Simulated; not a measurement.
# LaZn (Pm-3m): phonons and vibrational spectra

How does LaZn (Pm-3m) vibrate, and is this structure a minimum?

Calculated with an electronic-structure code; DFT PBEsol, scalar-relativistic, plane waves, PAW; PAW set soft_1.

## (1) The starting structure

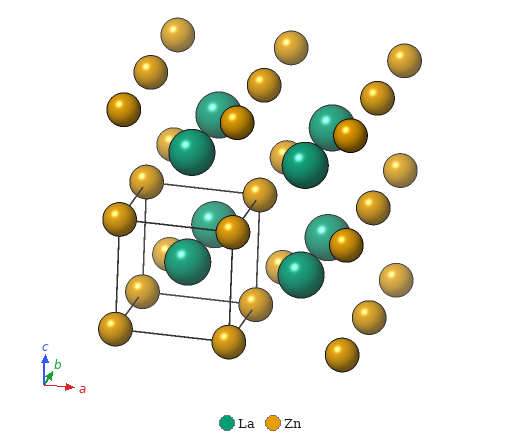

The starting structure, seen from a free direction (lanthanum teal, zinc orange). 2×2×2 cells are drawn. Some periodic images of atoms are drawn too.

## (2) Bringing the structure to rest

Harmonic phonons are second derivatives at a point where the forces vanish, and they are wanted at zero stress, so atoms and cell are relaxed first.

Contents of input.yaml:

```yaml
crystal:
  lattice:
    - [3.75, 0.0, 0.0]
    - [0.0, 3.75, 0.0]
    - [0.0, 0.0, 3.75]
  atoms:
    - { symbol: La, position: [0.5, 0.5, 0.5] }
    - { symbol: Zn, position: [0.0, 0.0, 0.0] }
kpoints:
  mp_grid: { grid: [12, 12, 12] }
hamiltonian:
  xc: pbesol
  pseudopotentials: { kind: paw, paw: { folder: soft_1 }, xc_functional: pbe }
scf:
  occupations: { method: gaussian, width: 0.1 }
output:
  forces: true
  stress: true
  eigenvalues: true
  write_density: true
  write_potential: true
  elf: true
  volumetric_format: npy
relax:
  adjacent_minimum: "off"
  f_tol: 0.005
  max_steps: 80
  cell: { stress_tol: 0.05 }
```

Command:

```
$ dft run input.yaml --threads 4 --pin off --max-ram 10240MiB --backend cpu --events-out ev --progress --plain --runs-dir out
```

Numbers of over 12 decimals in the logs are rounded to 6 here.

Output:

```text
Engine: dft, aarch64-unknown-linux-gnu
Pseudopotentials: kind: paw
Pseudopotential: La, paw, valence charge 11, recommended cutoff 420 eV (normal), soft_1/La.paw
Pseudopotential: Zn, paw, valence charge 12, recommended cutoff 420 eV (normal), soft_1/Zn.paw
Functional definition: PBEsol
  exchange = pbesol_x
  correlation = pbesol_c
Crystal: 2 atoms, lattice volume = 52.734 Å³
Basis set: ecut = 420 eV, 1021 PW (Γ), exchange–correlation on 54×54×54 points (8 copies of the dense FFT grid, shifted against one another)
Bands: 16, of which v1, the nominal top of the filled ones, is band 12 counted from 1 (11 counted from 0)
Symmetry: 48 space group operations
Space group: Pm-3m (ITA 221), of the structure as read, at distance tolerance 3.8e-5 Å
k-points: 84 of 1728
Non-local potential: La, projectors of the file, l = 0: 3, l = 1: 2, l = 2: 2, l = 3: 3
Non-local potential: Zn, projectors of the file, l = 0: 2, l = 1: 2, l = 2: 3, l = 3: 1
PAW form: soft (Blöchl's): semilocal exchange-correlation on the pseudo side does not see the compensation charge
PAW frozen core: La, regenerated for the run's functional, and the local potential with it (the file was generated under x = pbe(κ = 0.804, μ = 0.219515), c = pbe(β = 0.066725))
PAW frozen core: Zn, regenerated for the run's functional, and the local potential with it (the file was generated under x = pbe(κ = 0.804, μ = 0.219515), c = pbe(β = 0.066725))
PAW one-centre angular grid: La, 590 points (default); XC on 64 Gauss nodes
PAW one-centre angular grid: Zn, 590 points (default); XC on 64 Gauss nodes
Initial density: superposition of atomic densities (chi_scale 0.1, normalization cell, long waves kept (reshape's long-wave potential 0.00 eV rms))
Initial wavefunctions: pseudopotential atomic-orbital guess
Functional: x = pbesol(κ = 0.804, μ = 0.123457), c = pbesol(β = 0.046)
SCF iter   1: F=—  HF=-9444.167885 eV  |F-HF|=—  |Δ(HF+E_count)|=         —  Δρ=1.09e-1  dr2=5.59e0  ethr=3.10e-3  ⟨swp⟩=4.9  Hψ=6620  notcnv=0
preconditioner: auto → Kerker (q_TF=auto, 2.376 Å⁻¹)  [metal: Δε(μ)=0.031 eV  Ē_g=8.104 eV  σ=0.100 eV  W_gap=0.17  n_scr=18 (ndim 8)  ℏωp=23.4 eV  f_vac=0.000  D(μ)=2.09/eV (n_scr^D=18)]
SCF iter   2: F=—  HF=-9443.278067 eV  |F-HF|=—  |Δ(HF+E_count)|=   8.90e-1  Δρ=4.78e-2  dr2=4.27e-1  ethr=3.10e-3  ⟨swp⟩=3.1  Hψ=3873  notcnv=0  defer=8
SCF iter   3: F=—  HF=-9442.965507 eV  |F-HF|=—  |Δ(HF+E_count)|=   3.13e-1  Δρ=1.45e-2  dr2=1.95e-1  ethr=1.86e-3  ⟨swp⟩=2.0  Hψ=3016  notcnv=0  defer=5
SCF iter   4: F=—  HF=-9442.918131 eV  |F-HF|=—  |Δ(HF+E_count)|=   4.74e-2  Δρ=7.16e-3  dr2=2.06e-2  ethr=8.50e-4  ⟨swp⟩=2.5  Hψ=3074  notcnv=0  defer=8
SCF iter   5: F=—  HF=-9442.924234 eV  |F-HF|=—  |Δ(HF+E_count)|=   6.10e-3  Δρ=4.25e-3  dr2=5.31e-3  ethr=8.97e-5  ⟨swp⟩=2.0  Hψ=2348  notcnv=0  defer=8
SCF iter   6: F=—  HF=-9442.922827 eV  |F-HF|=—  |Δ(HF+E_count)|=   1.41e-3  Δρ=4.49e-4  dr2=7.12e-5  ethr=2.31e-5  ⟨swp⟩=2.0  Hψ=2520  notcnv=0  defer=4
SCF iter   7: F=—  HF=-9442.922797 eV  |F-HF|=—  |Δ(HF+E_count)|=   3.03e-5  Δρ=9.26e-5  dr2=3.11e-6  ethr=3.09e-7  ⟨swp⟩=2.0  Hψ=2228  notcnv=0  defer=4
SCF iter   8: F=—  HF=-9442.922797 eV  |F-HF|=—  |Δ(HF+E_count)|=   1.63e-8  Δρ=6.16e-5  dr2=1.45e-6  ethr=1.35e-8  ⟨swp⟩=1.3  Hψ=1401  notcnv=0  defer=4
SCF iter   9: F=-9442.922796 eV  HF=-9442.922796 eV  |F-HF|=7.62e-8  |Δ(HF+E_count)|=   3.60e-7  Δρ=1.52e-5  dr2=8.37e-8  ethr=4.35e-10  ⟨swp⟩=7.4  Hψ=9632  notcnv=0
SCF 1 converged in 9 iterations: F = -9442.922796 eV  dr2 = 8.37e-8
  greatest PAW one-centre occupation: 0.983 electrons in one spin orbital (limit 2), on the Zn atom at site 1 (counted from 0), in its partial waves of l = 2
relax step   1: F+E_penalty+E_count = -9442.92279621 eV  Δ(F+E_penalty+E_count) = +0.000e0 eV  max|allowed force component| = 2.921e-30 eV/Å  Δτ_max = 0.0000 Å  P = -2.386 GPa  Ω = 52.734 Å³  (9 SCF iters, dr2 threshold 1.00e-7 eV, accepted)
Crystal: 2 atoms, lattice volume = 49.859 Å³
Basis set: ecut = 420 eV, 949 PW (Γ), exchange–correlation on 54×54×54 points (8 copies of the dense FFT grid, shifted against one another)
Initial density: handed on by an earlier stage of this run
Initial wavefunctions: those handed on with the density
iter 1 solved again at ethr=6.75e-5 eV; its pass at ethr=3.10e-3 eV (dr2=1.55e-2 eV) is discarded
SCF iter   1: F=—  HF=-9442.947711 eV  |F-HF|=—  |Δ(HF+E_count)|=         —  Δρ=5.85e-3  dr2=1.58e-2  ethr=6.75e-5  ⟨swp⟩=1.0  Hψ=11004  notcnv=0
preconditioner: auto → none  [metal: Δε(μ)=0.037 eV  Ē_g=9.850 eV  σ=0.100 eV  W_gap=0.21  n_scr=6 (ndim 8)  ℏωp=24.1 eV  f_vac=0.000  D(μ)=1.41/eV (n_scr^D=6)]
SCF iter   2: F=—  HF=-9442.945397 eV  |F-HF|=—  |Δ(HF+E_count)|=   2.31e-3  Δρ=5.11e-3  dr2=7.05e-3  ethr=6.75e-5  ⟨swp⟩=2.0  Hψ=2066  notcnv=0
SCF iter   3: F=—  HF=-9442.942784 eV  |F-HF|=—  |Δ(HF+E_count)|=   2.61e-3  Δρ=5.60e-4  dr2=1.48e-4  ethr=3.07e-5  ⟨swp⟩=2.0  Hψ=2506  notcnv=0
SCF iter   4: F=—  HF=-9442.942730 eV  |F-HF|=—  |Δ(HF+E_count)|=   5.42e-5  Δρ=2.70e-4  dr2=1.24e-5  ethr=6.44e-7  ⟨swp⟩=2.0  Hψ=2308  notcnv=0  defer=1
SCF iter   5: F=—  HF=-9442.942741 eV  |F-HF|=—  |Δ(HF+E_count)|=   1.10e-5  Δρ=7.33e-5  dr2=1.60e-6  ethr=5.39e-8  ⟨swp⟩=2.0  Hψ=1859  notcnv=0  defer=1
SCF iter   6: F=-9442.942740 eV  HF=-9442.942740 eV  |F-HF|=1.02e-8  |Δ(HF+E_count)|=   3.71e-7  Δρ=9.59e-6  dr2=1.39e-8  ethr=8.70e-10  ⟨swp⟩=8.2  Hψ=10682  notcnv=0
SCF 2 converged in 6 iterations: F = -9442.942740 eV  dr2 = 1.39e-8
relax step   2: F+E_penalty+E_count = -9442.94274043 eV  Δ(F+E_penalty+E_count) = -1.994e-2 eV  max|allowed force component| = 5.325e-30 eV/Å  Δτ_max = 0.0000 Å  P = +0.355 GPa  Ω = 49.859 Å³  energy of the carried Pulay correction = +5.494e-4 eV  (6 SCF iters, dr2 threshold 2.00e-7 eV, accepted)
Crystal: 2 atoms, lattice volume = 50.214 Å³
iter 1 solved again at ethr=8.11e-7 eV; its pass at ethr=3.10e-3 eV (dr2=1.86e-4 eV) is discarded
SCF iter   1: F=—  HF=-9442.943121 eV  |F-HF|=—  |Δ(HF+E_count)|=         —  Δρ=7.53e-4  dr2=2.66e-4  ethr=8.11e-7  ⟨swp⟩=2.0  Hψ=10787  notcnv=0
preconditioner: auto → none  [metal: Δε(μ)=0.027 eV  Ē_g=9.950 eV  σ=0.100 eV  W_gap=0.15  n_scr=6 (ndim 8)  ℏωp=24.0 eV  f_vac=0.000  D(μ)=1.40/eV (n_scr^D=6)]
SCF iter   2: F=—  HF=-9442.943080 eV  |F-HF|=—  |Δ(HF+E_count)|=   4.09e-5  Δρ=6.57e-4  dr2=1.17e-4  ethr=8.11e-7  ⟨swp⟩=2.0  Hψ=1986  notcnv=0
SCF iter   3: F=—  HF=-9442.943033 eV  |F-HF|=—  |Δ(HF+E_count)|=   4.66e-5  Δρ=7.30e-5  dr2=2.72e-6  ethr=5.09e-7  ⟨swp⟩=2.0  Hψ=1966  notcnv=0
SCF iter   4: F=—  HF=-9442.943032 eV  |F-HF|=—  |Δ(HF+E_count)|=   7.47e-7  Δρ=3.59e-5  dr2=2.30e-7  ethr=1.18e-8  ⟨swp⟩=2.0  Hψ=2253  notcnv=0
SCF iter   5: F=-9442.943033 eV  HF=-9442.943033 eV  |F-HF|=3.60e-8  |Δ(HF+E_count)|=   1.87e-7  Δρ=9.84e-6  dr2=3.42e-8  ethr=8.70e-10  ⟨swp⟩=9.3  Hψ=10324  notcnv=0
SCF 3 converged in 5 iterations: F = -9442.943033 eV  dr2 = 3.42e-8
relax step   3: F+E_penalty+E_count = -9442.94303253 eV  Δ(F+E_penalty+E_count) = -2.921e-4 eV  max|allowed force component| = 2.560e-30 eV/Å  Δτ_max = 0.0000 Å  P = -0.027 GPa  Ω = 50.214 Å³  energy of the carried Pulay correction = +4.799e-4 eV  (5 SCF iters, dr2 threshold 2.00e-7 eV, accepted)
Basis set: ecut = 420 eV, 1021 PW (Γ), exchange–correlation on 50×50×50 points (8 copies of the dense FFT grid, shifted against one another)
Initial wavefunctions: pseudopotential atomic-orbital guess (no wavefunctions were taken with the density)
iter 1 solved again at ethr=7.97e-8 eV; its pass at ethr=3.10e-3 eV (dr2=1.83e-5 eV) is discarded
SCF iter   1: F=—  HF=-9442.942528 eV  |F-HF|=—  |Δ(HF+E_count)|=         —  Δρ=9.27e-5  dr2=1.60e-6  ethr=7.97e-8  ⟨swp⟩=3.1  Hψ=11043  notcnv=0
preconditioner: auto → none  [metal: Δε(μ)=0.026 eV  Ē_g=9.937 eV  σ=0.100 eV  W_gap=0.15  n_scr=6 (ndim 8)  ℏωp=24.0 eV  f_vac=0.000  D(μ)=1.40/eV (n_scr^D=6)]
SCF iter   2: F=—  HF=-9442.942536 eV  |F-HF|=—  |Δ(HF+E_count)|=   8.41e-6  Δρ=1.13e-4  dr2=2.85e-6  ethr=6.97e-9  ⟨swp⟩=2.0  Hψ=1887  notcnv=0
SCF iter   3: F=—  HF=-9442.942538 eV  |F-HF|=—  |Δ(HF+E_count)|=   1.70e-6  Δρ=1.18e-4  dr2=4.55e-6  ethr=6.97e-9  ⟨swp⟩=2.0  Hψ=1986  notcnv=0
SCF iter   4: F=—  HF=-9442.942536 eV  |F-HF|=—  |Δ(HF+E_count)|=   1.84e-6  Δρ=5.60e-6  dr2=8.07e-9  ethr=6.97e-9  ⟨swp⟩=2.0  Hψ=1985  notcnv=0
SCF iter   5: F=—  HF=-9442.942536 eV  |F-HF|=—  |Δ(HF+E_count)|=  3.82e-11  Δρ=1.39e-6  dr2=3.91e-10  ethr=3.51e-11  ⟨swp⟩=2.0  Hψ=2336  notcnv=0
SCF iter   6: F=—  HF=-9442.942536 eV  |F-HF|=—  |Δ(HF+E_count)|=  3.82e-11  Δρ=2.99e-7  dr2=2.46e-11  ethr=1.70e-12  ⟨swp⟩=2.0  Hψ=1973  notcnv=0
SCF iter   7: F=-9442.942536 eV  HF=-9442.942536 eV  |F-HF|=1.82e-12  |Δ(HF+E_count)|=  1.82e-12  Δρ=1.91e-8  dr2=1.28e-13  ethr=1.00e-12  ⟨swp⟩=5.8  Hψ=5702  notcnv=0
SCF 4 converged in 7 iterations: F = -9442.942536 eV  dr2 = 1.28e-13
relax step   4: F+E_penalty+E_count = -9442.94253601 eV  Δ(F+E_penalty+E_count) = +4.965e-4 eV  max|allowed force component| = 8.751e-31 eV/Å  Δτ_max = 0.0000 Å  P = -0.027 GPa  Ω = 50.214 Å³  stress off target by 2.68e-2 GPa  SCF on the basis re-selected at this cell (its energy is not comparable with the rows above)  (7 SCF iters)
basis re-selected at this cell: Δ(F+E_penalty+E_count) = +4.965e-4 eV, ΔP = +0.000 GPa vs the last step (what re-selecting the basis moved, of the pressure what is left beyond the Pulay correction that the steps carried, after the strain that the cell walked since its last selection, with what the two solves' SCF thresholds leave and, on support functions, any second-order correction that the steps lacked; it is no measure of the basis error at this ecutwfc). The dense FFT grid was sized anew with the basis: this SCF ran on 25×25×25 points, the steps before it on 27×27×27, so part of this shift can come from that change (see relax.cell in the input reference). [rest of the remark cut]
SCF converged after 7 iterations
Free energy (F): -9442.942536 eV
Harris-Foulkes:  -9442.942536 eV  (|F-HF|=1.82e-12)
Internal energy: -9442.935521 eV  (E = F + TS)
E sigma→0 (E₀):  -9442.939028 eV
Entropy (-TS):   -0.007015 eV (-3.508 meV/atom)
Fermi energy:    11.203469 eV
--- Per-component energies (eV) ---
  E_band       = 14.161932
  E_kinetic    = 334.490684
  E_local      = -2255.057628  (includes V_loc(G=0)·N_el)
  E_nonlocal   = 905.608051
  E_hartree    = 857.411351
  E_xc         = -220.070726
  E_vxc        = -196.622714  (∫ρ·V_xc dr)
  E_paw        = -7185.774175  (= ΣΔE_a)
  E_vpaw       = -489.078890  (= ΣTr[D̂ρ^β])
  E_aug_tail   = -0.000257  (compensation charges beyond the density's cutoff)
  E_ewald      = -1880.509213
  E_core_change = 0.966392  (= ΣΔE_core)
  E_smearing   = -0.007015  (= −TS)
  E_closure    = 0.000000  (closes the sum)
  Σ components = -9442.942536   (vs F -9442.942536, Δ=0.00e0)
--- Forces (eV/Å), atoms counted from 1 ---
  atom   1  La    -0.00000000     0.00000000     0.00000000
  atom   2  Zn     0.00000000    -0.00000000    -0.00000000
  max |Σ_I F_I| component: 1.67e-30 eV/Å
--- Stress (GPa, compression-positive) ---
       -0.026819      -0.000000       0.000000
       -0.000000      -0.026819      -0.000000
        0.000000      -0.000000      -0.026819
  P = ⅓ Tr σ = -0.0268 GPa (-0.268 kbar)
--- Band table (eV; the first three rows and the last of 84) ---
  k-point 0: bands = [... 8 lower, 4.2884, 5.0336, 10.7542, 10.7542, 13.0031, 13.0031, 13.0031, 13.1521]
  k-point 1: bands = [... 8 lower, 4.2893, 5.1557, 10.7810, 10.8265, 12.9324, 12.9918, 12.9918, 13.1377]
  k-point 2: bands = [... 8 lower, 4.2916, 5.4995, 10.8578, 10.9327, 12.7630, 12.9463, 12.9463, 13.0947]
  k-point 83: bands = [... 8 lower, 4.4175, 8.9612, 8.9612, 8.9612, 9.6094, 13.1902, 13.1902, 13.1902]
--- Relaxed structure (3 steps of the walk, 3 accepted, 1 SCFs on fresh bases) ---
  F+E_penalty+E_count = -9442.94253601 eV   max|allowed force component| = 8.751e-31 eV/Å   (the final SCF, on the basis selected at the relaxed cell)
  cell:  # Å, volume = 50.2137 Å³
    - [3.689273, 0, 0]
    - [0, 3.689273, 0]
    - [0, 0, 3.689273]
  atoms:
    - { symbol: La, position: [0.5, 0.5, 0.5] }
    - { symbol: Zn, position: [0, 0, 0] }
```

The job ended after 7.2 s (4 threads of Arm Neoverse V1, shared host; peak memory 0.43 GiB; 26 s of CPU time).

The steps of the relaxation:

| step | energy less that of the first step (eV) | largest force component (eV/Å) | pressure (GPa) | volume (Å³) |
| --- | --- | --- | --- | --- |
| 1 | 0.0000 | 0.0000 | -2.39 | 52.73 |
| 2 | -0.0199 | 0.0000 | 0.36 | 49.86 |
| 3 | -0.0202 | 0.0000 | -0.03 | 50.21 |
| 4* | -0.0197 | 0.0000 | -0.03 | 50.21 |

Relaxation steps marked * repeat the geometry before them on a plane-wave basis chosen anew for their cell, so energy and pressure can jump there.

Forces are held to the 48 operations that the run works with; a distortion that breaks them can't arise in this run.

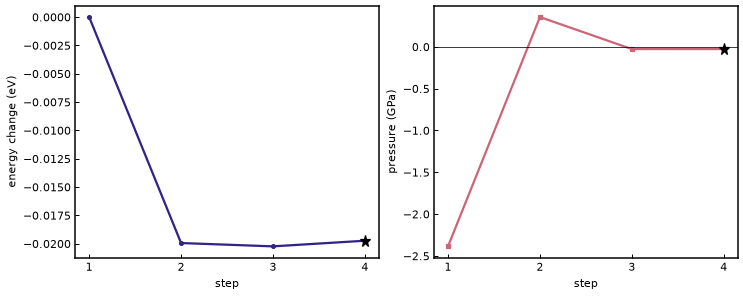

Energy and pressure along the relaxation. Stars mark steps on a basis chosen anew.

| conventional cell, symmetrised | before | after | change |
| --- | --- | --- | --- |
| a (Å) | 3.750 | 3.689 | -1.6 % |
| b (Å) | 3.750 | 3.689 | -1.6 % |
| c (Å) | 3.750 | 3.689 | -1.6 % |
| volume (Å³/atom) | 26.37 | 25.11 | -4.8 % |

The relaxed structure:

```xyz
2
Lattice="3.6893 0.0000 0.0000 0.0000 3.6893 0.0000 0.0000 0.0000 3.6893" Properties=species:S:1:pos:R:3 pbc="T T T"
La    1.8446    1.8446    1.8446
Zn    0.0000    0.0000    0.0000
```

Numbers from this step:

* pressure: -0.02682 GPa
* volume per atom: 25.11 Å³
* gap on the k-mesh: 0 eV

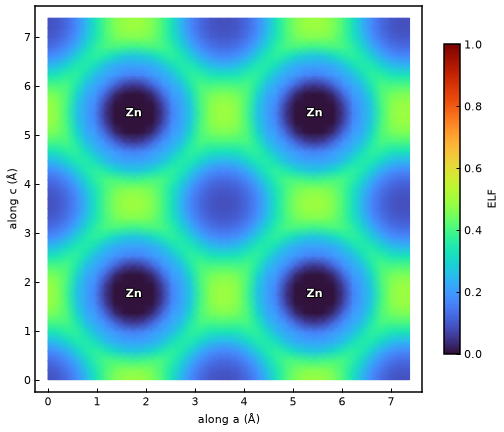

ELF in the ac plane at fractional y = 0.000, with atoms of Zn within 0.2 Å of it. It is the smooth field of the valence electrons, not physical close to the nuclei. The map starts off the cell's origin, so that atoms lie inside it.

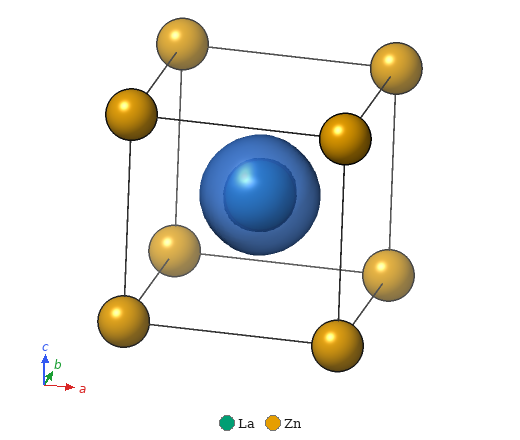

Surface of ELF = 0.75.

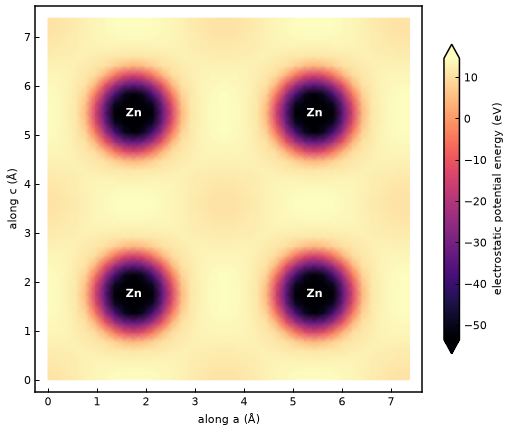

Electrostatic potential energy in the ac plane at fractional y = 0.000, with atoms of Zn within 0.2 Å of it. With pseudopotentials it is smooth inside the atoms' cores, unlike the true potential. The map starts off the cell's origin, so that atoms lie inside it.

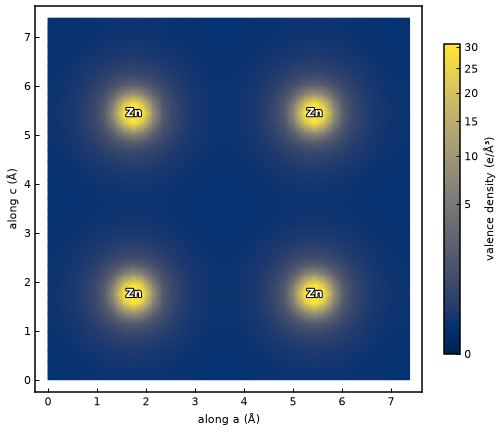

Valence density in the ac plane at fractional y = 0.000, with atoms of Zn within 0.2 Å of it. It is the smooth field of the valence electrons, not physical close to the nuclei. The map starts off the cell's origin, so that atoms lie inside it. The colour scale is stretched toward low values.

In this step the volume went from 26.37 to 25.11 Å³/atom.

## (3) Relaxing to small forces for the phonons

Phonons need a cell at rest on their own settings, so the relaxation is repeated with tight tolerances on forces and stress, using the mesh and the filling of the phonon run that follows.

input.yaml, the sections that differ from step 2:

```yaml
crystal:
  lattice:
    - [3.6892734302, 0.0, 0.0]
    - [0.0, 3.6892734302, 0.0]
    - [0.0, 0.0, 3.6892734302]
  atoms:
    - { symbol: La, position: [0.5, 0.5, 0.5] }
    - { symbol: Zn, position: [0.0, 0.0, 0.0] }
scf:
  occupations: { method: methfessel_paxton, width: 0.2 }
output:
  forces: true
  stress: true
  eigenvalues: true
relax:
  adjacent_minimum: "off"
  f_tol: 0.001
  max_steps: 60
  cell: { stress_tol: 0.01 }
# kpoints, hamiltonian: as in step 2
```

Output:

```text
[...]
Crystal: 2 atoms, lattice volume = 50.214 Å³
Basis set: ecut = 420 eV, 1021 PW (Γ), exchange–correlation on 50×50×50 points (8 copies of the dense FFT grid, shifted against one another)
Bands: 16, of which v1, the nominal top of the filled ones, is band 12 counted from 1 (11 counted from 0)
Symmetry: 48 space group operations
[...]
k-points: 84 of 1728
[...]
k-point 83: bands = [... 8 lower, 4.4278, 8.9708, 8.9708, 8.9708, 9.6211, 13.2033, 13.2033, 13.2033]
--- Relaxed structure (2 steps of the walk, 2 accepted, 1 SCFs on fresh bases) ---
[...]
cell:  # Å, volume = 50.1655 Å³
    - [3.688092, 0.0, 0]
    - [0, 3.688092, 0.0]
    - [0, 0.0, 3.688092]
  atoms:
    - { symbol: La, position: [0.500000, 0.500000, 0.500000] }
    - { symbol: Zn, position: [0, 0, 0.0] }
[key lines of the parts left out:]
SCF converged after 6 iterations
Free energy (F): -9442.936809 eV
Fermi energy:    11.215859 eV
P = ⅓ Tr σ = 0.0090 GPa (0.090 kbar)
```

Elapsed: 5 s, on 4 threads; peak memory 0.41 GiB; 18 s of CPU time.

Little changed from the start: no atom moved by 0.005 Å and no cell edge by 0.1 %.

Numbers from this step:

* pressure: 0.008953 GPa
* volume per atom: 25.08 Å³

The forces vanish by symmetry and the pressure is 0.009 GPa, within the tolerances set. The cell now holds 25.08 Å³/atom.

(Continued in part 2 of 2.)

[Logs are printed without paths, hosts, clocks, repeated set-up lines and the standing remarks that a program may print on its own settings, such as how far it seeks lower states.]

[Hosts, paths, dates, database ids (printed as entryN), source tags and the programs' standing remarks are cut or masked in the printed files.]
